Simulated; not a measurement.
# PbSO₄: crystal structure

PbSO₄, orthorhombic, space group Pnma (No. 62), a = 13.935 Å, b = 5.149 Å and c = 4.602 Å. This is the relaxed structure, by LDA.

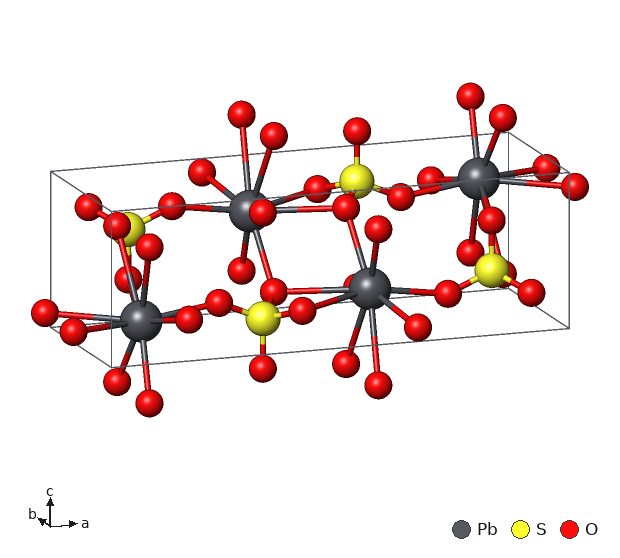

The frame is the conventional cell. Atoms beyond the cell are drawn where they complete the neighbours of those inside.

**How many O atoms surround each Pb, and how far away?** Nine O, 2.40–2.87 Å away.

**How many O atoms surround each S, and how are they arranged?** Four O, at the corners of a tetrahedron, 1.46–1.50 Å away.

Whether PbSO₄ takes this structure at room conditions isn't tested here.

The run (cell relaxation, LDA, PbSO4, 24 atoms, k-mesh 2×5×5, cutoff 420 eV) took 5.6 min on 4 threads of Arm Neoverse V1, shared host.
